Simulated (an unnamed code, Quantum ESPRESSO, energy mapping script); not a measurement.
# MnO2 monolayer: exchange couplings from total energies, part 2 of 2

Aim: the exchange couplings of MnO2 monolayer from the energies of a few collinear orders, and the ordering temperature that they give.

LDA with U = 3.6 eV on Mn d, ortho-atomic projectors; plane waves, U on orthogonalised atomic orbitals unless named otherwise, collinear spin, no spin–orbit coupling.

So far. Step 3 (Order 2: compensated +−, cell A of 6 atoms): The run ends antiferromagnetic, 61.24 meV a magnetic atom above the parallel order of its cell. Step 4 (Parallel start in cell B (9 atoms)): The run ends ferromagnetic. For each magnetic atom its energy differs from the parallel run of the first cell by 0.03 meV, an error that one common reference would have brought in.

### Step 5. Uncompensated ++− start in cell B (9 atoms)

Level of this step: LDA with U = 3.6 eV on Mn d, ortho-atomic projectors, GBRV potentials (Quantum ESPRESSO).

This order reverses 2.67 of the 6 neighbours at 2.86 Å, 4 of the 6 neighbours at 4.95 Å and 2.67 of the 6 neighbours at 5.71 Å, counted for an average magnetic atom.

Contents of pw.in:

```
&control
  calculation = 'scf'
  prefix = 'pw'
  outdir = './tmp/'
  pseudo_dir = './pseudo/'
  verbosity = 'low'
/
&system
  ibrav = 0
  nat = 9
  ntyp = 3
  ecutwfc = 45
  ecutrho = 360
  nbnd = 59
  occupations = 'smearing'
  smearing = 'fd'
  degauss = 0.00367493
  nspin = 2
  starting_magnetization(1) = 0.3000
  starting_magnetization(2) = -0.3000
/
&electrons
  conv_thr = 2.2e-08
  electron_maxstep = 120
  mixing_beta = 0.3
  mixing_mode = 'plain'
/
ATOMIC_SPECIES
  Mn1 54.9380 Mn.upf
  Mn2 54.9380 Mn.upf
  O 15.9990 O.upf
CELL_PARAMETERS angstrom
  2.85687000 0.00000000 0.00000000
  -4.28530500 7.42236599 0.00000000
  0.00000000 0.00000000 16.89689100
ATOMIC_POSITIONS crystal
  Mn1 0.00000000 0.00000000 0.50000000
  Mn1 0.00000000 0.33333333 0.50000000
  Mn2 0.00000000 0.66666667 0.50000000
  O 0.66666667 0.11111111 0.55613100
  O 0.66666667 0.44444444 0.55613100
  O 0.66666667 0.77777778 0.55613100
  O 0.33333333 0.22222222 0.44386900
  O 0.33333333 0.55555556 0.44386900
  O 0.33333333 0.88888889 0.44386900
K_POINTS automatic
  12 4 1 0 0 0
HUBBARD {ortho-atomic}
U Mn1-3d 3.6
U Mn2-3d 3.6
```

Launch:

```
OMP_NUM_THREADS=1 mpirun -n 4 pw.x -nk 4 -in pw.in > pw.out
```

The program printed:

```text
[banner, memory and clock lines left out]
Program PWSCF v.7.5 starts
[...]
unit-cell volume          =    2417.8884 (a.u.)^3
     number of atoms/cell      =            9
[...]
number of electrons       =        81.00
     number of Kohn-Sham states=           59
     kinetic-energy cutoff     =      45.0000  Ry
     charge density cutoff     =     360.0000  Ry
[...]
The total energy is F=E-TS. E is the sum of the following terms:
     one-electron contribution =   -4467.47719940 Ry
     hartree contribution      =    2232.68306273 Ry
     xc contribution           =    -121.39523009 Ry
     ewald contribution        =    1528.76895185 Ry
     Hubbard energy            =       0.50112318 Ry
     total magnetization       =     3.00 Bohr mag/cell
     absolute magnetization    =    10.06 Bohr mag/cell
     convergence has been achieved in  16 iterations
[key lines of the parts left out:]
!    total energy              =    -826.91929173 Ry
the Fermi energy is    -3.5148 ev
```

The run ends ferrimagnetic, 35.70 meV a magnetic atom above the parallel order of its cell.

### Step 6. Parallel start in cell C (9 atoms)

The parallel order again, as the reference for this cell.

This run holds the same structure in another cell (a 2.857 → 4.948 Å, γ 120.0 → 30.0°).

Contents of pw.in:

```
&control
  calculation = 'scf'
  prefix = 'pw'
  outdir = './tmp/'
  pseudo_dir = './pseudo/'
  verbosity = 'low'
/
&system
  ibrav = 0
  nat = 9
  ntyp = 2
  ecutwfc = 45
  ecutrho = 360
  nbnd = 64
  occupations = 'smearing'
  smearing = 'fd'
  degauss = 0.00367493
  nspin = 2
  starting_magnetization(1) = 0.3000
/
&electrons
  conv_thr = 2.2e-08
  electron_maxstep = 120
  mixing_beta = 0.3
  mixing_mode = 'plain'
/
ATOMIC_SPECIES
  Mn 54.9380 Mn.upf
  O 15.9990 O.upf
CELL_PARAMETERS angstrom
  0.00000000 4.94824400 0.00000000
  -4.28530500 7.42236599 0.00000000
  0.00000000 0.00000000 16.89689100
ATOMIC_POSITIONS crystal
  Mn 0.00000000 0.00000000 0.50000000
  Mn 0.00000000 0.33333333 0.50000000
  Mn 0.00000000 0.66666667 0.50000000
  O 0.66666667 0.66666667 0.55613100
  O 0.66666667 0.00000000 0.55613100
  O 0.66666667 0.33333333 0.55613100
  O 0.33333333 0.00000000 0.44386900
  O 0.33333333 0.33333333 0.44386900
  O 0.33333333 0.66666667 0.44386900
K_POINTS automatic
  10 10 1 0 0 0
HUBBARD {ortho-atomic}
U Mn-3d 3.6
```

The program printed:

```text
[banner, memory and clock lines left out]
Program PWSCF v.7.5 starts
[...]
unit-cell volume          =    2417.8884 (a.u.)^3
     number of atoms/cell      =            9
[...]
number of electrons       =        81.00
     number of Kohn-Sham states=           64
     kinetic-energy cutoff     =      45.0000  Ry
     charge density cutoff     =     360.0000  Ry
[...]
The total energy is F=E-TS. E is the sum of the following terms:
     one-electron contribution =   -4467.50016763 Ry
     hartree contribution      =    2232.73226539 Ry
     xc contribution           =    -121.42154376 Ry
     ewald contribution        =    1528.76894922 Ry
     Hubbard energy            =       0.49333078 Ry
     total magnetization       =     9.00 Bohr mag/cell
     absolute magnetization    =    10.19 Bohr mag/cell
     convergence has been achieved in  15 iterations
[key lines of the parts left out:]
!    total energy              =    -826.92716599 Ry
the Fermi energy is    -3.4055 ev
```

The run ends ferromagnetic. For each magnetic atom its energy differs from the parallel run of the first cell by 0.01 meV, an error that one common reference would have brought in.

### Step 7. Uncompensated ++− start in cell C (9 atoms)

This order reverses 4 of the 6 neighbours at 2.86 Å, 0 of the 6 neighbours at 4.95 Å and 4 of the 6 neighbours at 5.71 Å, counted for an average magnetic atom.

pw.in: that of step 6 with these lines changed.

```diff
@@ -10,6 +10,6 @@
   nat = 9
-  ntyp = 2
+  ntyp = 3
   ecutwfc = 45
   ecutrho = 360
-  nbnd = 64
+  nbnd = 59
   occupations = 'smearing'
@@ -19,2 +19,3 @@
   starting_magnetization(1) = 0.3000
+  starting_magnetization(2) = -0.3000
 /
@@ -27,3 +28,4 @@
 ATOMIC_SPECIES
-  Mn 54.9380 Mn.upf
+  Mn1 54.9380 Mn.upf
+  Mn2 54.9380 Mn.upf
   O 15.9990 O.upf
@@ -34,5 +36,5 @@
 ATOMIC_POSITIONS crystal
-  Mn 0.00000000 0.00000000 0.50000000
-  Mn 0.00000000 0.33333333 0.50000000
-  Mn 0.00000000 0.66666667 0.50000000
+  Mn1 0.00000000 0.00000000 0.50000000
+  Mn1 0.00000000 0.33333333 0.50000000
+  Mn2 0.00000000 0.66666667 0.50000000
   O 0.66666667 0.66666667 0.55613100
@@ -46,2 +48,3 @@
 HUBBARD {ortho-atomic}
-U Mn-3d 3.6
+U Mn1-3d 3.6
+U Mn2-3d 3.6
```

The program printed:

```text
[banner, memory and clock lines left out]
Program PWSCF v.7.5 starts
[...]
unit-cell volume          =    2417.8884 (a.u.)^3
     number of atoms/cell      =            9
[...]
number of electrons       =        81.00
     number of Kohn-Sham states=           59
     kinetic-energy cutoff     =      45.0000  Ry
     charge density cutoff     =     360.0000  Ry
[...]
The total energy is F=E-TS. E is the sum of the following terms:
     one-electron contribution =   -4467.47663701 Ry
     hartree contribution      =    2232.66974731 Ry
     xc contribution           =    -121.38340548 Ry
     ewald contribution        =    1528.76894922 Ry
     Hubbard energy            =       0.50489004 Ry
     total magnetization       =     3.00 Bohr mag/cell
     absolute magnetization    =    10.00 Bohr mag/cell
     convergence has been achieved in  15 iterations
[key lines of the parts left out:]
!    total energy              =    -826.91645592 Ry
the Fermi energy is    -3.5073 ev
```

The run ends ferrimagnetic, 48.57 meV a magnetic atom above the parallel order of its cell.

### Step 8. Parallel start in cell D (12 atoms)

A new cell needs its own zero of energy.

Contents of pw.in:

```
&control
  calculation = 'scf'
  prefix = 'pw'
  outdir = './tmp/'
  pseudo_dir = './pseudo/'
  verbosity = 'low'
/
&system
  ibrav = 0
  nat = 12
  ntyp = 2
  ecutwfc = 45
  ecutrho = 360
  nbnd = 84
  occupations = 'smearing'
  smearing = 'fd'
  degauss = 0.00367493
  nspin = 2
  starting_magnetization(1) = 0.3000
/
&electrons
  conv_thr = 3.0e-08
  electron_maxstep = 120
  mixing_beta = 0.3
  mixing_mode = 'plain'
/
ATOMIC_SPECIES
  Mn 54.9380 Mn.upf
  O 15.9990 O.upf
CELL_PARAMETERS angstrom
  0.00000000 4.94824400 0.00000000
  -5.71374000 9.89648799 0.00000000
  0.00000000 0.00000000 16.89689100
ATOMIC_POSITIONS crystal
  Mn 0.00000000 0.00000000 0.50000000
  Mn 0.00000000 0.25000000 0.50000000
  Mn 0.00000000 0.50000000 0.50000000
  Mn 0.00000000 0.75000000 0.50000000
  O 0.66666667 0.75000000 0.55613100
  O 0.66666667 0.00000000 0.55613100
  O 0.66666667 0.25000000 0.55613100
  O 0.66666667 0.50000000 0.55613100
  O 0.33333333 0.00000000 0.44386900
  O 0.33333333 0.25000000 0.44386900
  O 0.33333333 0.50000000 0.44386900
  O 0.33333333 0.75000000 0.44386900
K_POINTS automatic
  10 5 1 0 0 0
HUBBARD {ortho-atomic}
U Mn-3d 3.6
```

The program printed:

```text
[banner, memory and clock lines left out]
Program PWSCF v.7.5 starts
[...]
unit-cell volume          =    3223.8512 (a.u.)^3
     number of atoms/cell      =           12
[...]
number of electrons       =       108.00
     number of Kohn-Sham states=           84
     kinetic-energy cutoff     =      45.0000  Ry
     charge density cutoff     =     360.0000  Ry
[...]
The total energy is F=E-TS. E is the sum of the following terms:
     one-electron contribution =   -5956.66759604 Ry
     hartree contribution      =    2976.97730317 Ry
     xc contribution           =    -161.89563144 Ry
     ewald contribution        =    2038.35859896 Ry
     Hubbard energy            =       0.65776785 Ry
     total magnetization       =    12.00 Bohr mag/cell
     absolute magnetization    =    13.59 Bohr mag/cell
     convergence has been achieved in  16 iterations
[key lines of the parts left out:]
!    total energy              =   -1102.56955750 Ry
the Fermi energy is    -3.3675 ev
```

The run ends ferromagnetic. For each magnetic atom its energy differs from the parallel run of the first cell by 0.00 meV, an error that one common reference would have brought in.

### Step 9. Run 8 (compensated ++−−; cell D, 12 atoms)

This order reverses 4 of the 6 neighbours at 2.86 Å, 2 of the 6 neighbours at 4.95 Å and 4 of the 6 neighbours at 5.71 Å, counted for an average magnetic atom.

pw.in: that of step 8 with these lines changed.

```diff
@@ -10,6 +10,6 @@
   nat = 12
-  ntyp = 2
+  ntyp = 3
   ecutwfc = 45
   ecutrho = 360
-  nbnd = 84
+  nbnd = 74
   occupations = 'smearing'
@@ -19,2 +19,3 @@
   starting_magnetization(1) = 0.3000
+  starting_magnetization(2) = -0.3000
 /
@@ -27,3 +28,4 @@
 ATOMIC_SPECIES
-  Mn 54.9380 Mn.upf
+  Mn1 54.9380 Mn.upf
+  Mn2 54.9380 Mn.upf
   O 15.9990 O.upf
@@ -34,6 +36,6 @@
 ATOMIC_POSITIONS crystal
-  Mn 0.00000000 0.00000000 0.50000000
-  Mn 0.00000000 0.25000000 0.50000000
-  Mn 0.00000000 0.50000000 0.50000000
-  Mn 0.00000000 0.75000000 0.50000000
+  Mn1 0.00000000 0.00000000 0.50000000
+  Mn1 0.00000000 0.25000000 0.50000000
+  Mn2 0.00000000 0.50000000 0.50000000
+  Mn2 0.00000000 0.75000000 0.50000000
   O 0.66666667 0.75000000 0.55613100
@@ -49,2 +51,3 @@
 HUBBARD {ortho-atomic}
-U Mn-3d 3.6
+U Mn1-3d 3.6
+U Mn2-3d 3.6
```

The program printed:

```text
[banner, memory and clock lines left out]
Program PWSCF v.7.5 starts
[...]
unit-cell volume          =    3223.8512 (a.u.)^3
     number of atoms/cell      =           12
[...]
number of electrons       =       108.00
     number of Kohn-Sham states=           74
     kinetic-energy cutoff     =      45.0000  Ry
     charge density cutoff     =     360.0000  Ry
[...]
The total energy is F=E-TS. E is the sum of the following terms:
     one-electron contribution =   -5956.62808950 Ry
     hartree contribution      =    2976.88555815 Ry
     xc contribution           =    -161.84391628 Ry
     ewald contribution        =    2038.35859896 Ry
     Hubbard energy            =       0.67318703 Ry
     total magnetization       =    -0.00 Bohr mag/cell
     absolute magnetization    =    13.32 Bohr mag/cell
     convergence has been achieved in  15 iterations
[key lines of the parts left out:]
!    total energy              =   -1102.55466164 Ry
the Fermi energy is    -3.5422 ev
```

The run ends antiferromagnetic, 50.67 meV a magnetic atom above the parallel order of its cell.

### Step 10. Mapping onto a Heisenberg model

Each energy difference is a sum of couplings weighted by the pairs that the order reverses. A few near shells are fitted to the differences by least squares. Energies are those extrapolated to zero occupation width, not the free energies F.

Energies from the parallel order of the same cell:

| order | atoms | energy (meV a magnetic atom) | moments (μB) | moments kept as typed | opposed neighbours at 2.86, 4.95, 5.71 Å |
| --- | --- | --- | --- | --- | --- |
| parallel in cell A | 6 | 0.00 | 2.74 | yes | 0, 0, 0 |
| compensated +− in cell A | 6 | 61.24 | 2.65 | yes | 4, 4, 0 |
| parallel in cell B | 9 | 0.00 | 2.74 | yes | 0, 0, 0 |
| uncompensated ++− in cell B | 9 | 35.70 | 2.65 to 2.70 | yes | 2.67, 4, 2.67 |
| parallel in cell C | 9 | 0.00 | 2.74 | yes | 0, 0, 0 |
| uncompensated ++− in cell C | 9 | 48.57 | 2.60 to 2.68 | yes | 4, 0, 4 |
| parallel in cell D | 12 | 0.00 | 2.74 | yes | 0, 0, 0 |
| compensated ++−− in cell D | 12 | 50.67 | 2.65 | yes | 4, 2, 4 |

Couplings from the energies, with E = −Σ J e·e over ordered pairs:

| pair | distance (Å) | neighbours | J (meV) |
| --- | --- | --- | --- |
| Mn–Mn | 2.86 | 6 | 7.24 |
| Mn–Mn | 4.95 | 6 | 0.416 |
| Mn–Mn | 5.71 | 6 | -1.15 |

Adding the shell at 7.56 Å gives 7.3, 0.41, -1.2 and -0.055 meV and a mean-field temperature of 301 K, an exact solve that tests nothing.

Limits of this fit: couplings between layers, chains or clusters are absent from the fit or under 2 % of the largest, so temperatures below mark short-range order.

In mean field these couplings order at 302 K.

### Step 11. Finite temperature

Mean field ignores fluctuations and overstates the ordering temperature, so the model is also sampled. The heat capacity peaks where order sets in.

Classical unit spins with these couplings on 30×30×1 copies of a cell that holds the lowest order (900 spins), heat-bath sweeps, cooled from random directions, 1004 sweeps to settle and 3014 measured at each temperature, averaged over 4 runs.

| T (K) | heat capacity (k_B a spin) |
| --- | --- |
| 36.3 | 1.07 |
| 62.0 | 1.09 |
| 101 | 1.19 |
| 126 | 1.36 |
| 152 | 1.49 |
| 191 | 1.27 |
| 216 | 1.01 |
| 242 | 0.81 |
| 268 | 0.66 |
| 307 | 0.50 |
| 332 | 0.42 |

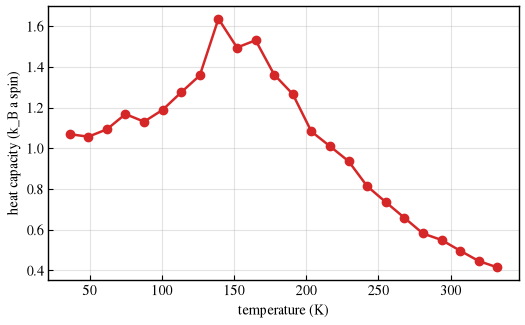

Heat capacity against temperature.

The smoothed heat capacity has a broad peak at 147 K. An isotropic layer has no long-range order above 0 K, so no order parameter is shown.

### Step 12. Comparison

| quantity | this set | first set |
| --- | --- | --- |
| J at 2.86 Å, meV | 7.24 | 5.84 |
| J at 4.95 Å, meV | 0.416 | 0.382 |
| J at 5.71 Å, meV | -1.15 | -0.865 |
| ordering temperature, mean field, K | 302 | 248 |
| heat-capacity peak, Monte Carlo, K | 147 | 125 |

The coupling that led in the first set goes from 5.84 to 7.24 meV.

### Step 13. What came out

```yaml
lowest_order_tried: parallel
largest_fitted_value_mn_mn_at_2p86_a: 7.24 meV
ordering_temperature_mean_field: 302 K
heat_capacity_peak_monte_carlo: 147 K
```

In words: Of the orders tried, MnO2 monolayer prefers parallel moments under LDA+U (3.6 eV), QE, GBRV. The coupling at 2.86 Å is 1.2 times that of the first set. The largest fitted coupling is the Mn–Mn pair at 2.86 Å, ferromagnetic at 7.2 meV, across a ligand at about 97°. A ferromagnetic sign on a path near 90° is what the Goodenough–Kanamori rules expect, though these runs do not test the mechanism. With 4 differences for 3 couplings the fit misses by 0.26 meV at most, a small part of the spread. In the fitted orders moments change by up to 5.3 % against the parallel run of the same cell, so the mapping is rough. The fitted couplings above 2 % of the largest link the moments within layers only, where isotropic couplings give no order above 0 K. The peak at 147 K marks where short-range order sets in on this finite lattice; real ordering needs anisotropy.

1 further run of the session is left out of this account and of its counts and ranges: runs hit by known faults of a program or its files, repeats, responses too ill-conditioned to give a U, cells squeezed past sense, harmless faults, or fits whose shells could not be counted again from the structure.

[Logs and program files are shortened in this print: banners, set-up blocks, solver, clock and traceback lines can be left out without a mark of their own.]

[Logs are printed without paths, hosts, clocks, repeated set-up lines and the standing remarks that a program may print on its own settings, such as how far it seeks lower states.]

[Hosts, paths, dates, database ids (printed as entryN), source tags and the programs' standing remarks are cut or masked in the printed files.]

[Where a cell is said to come from a database of computed structures, the database is the Materials Project.]
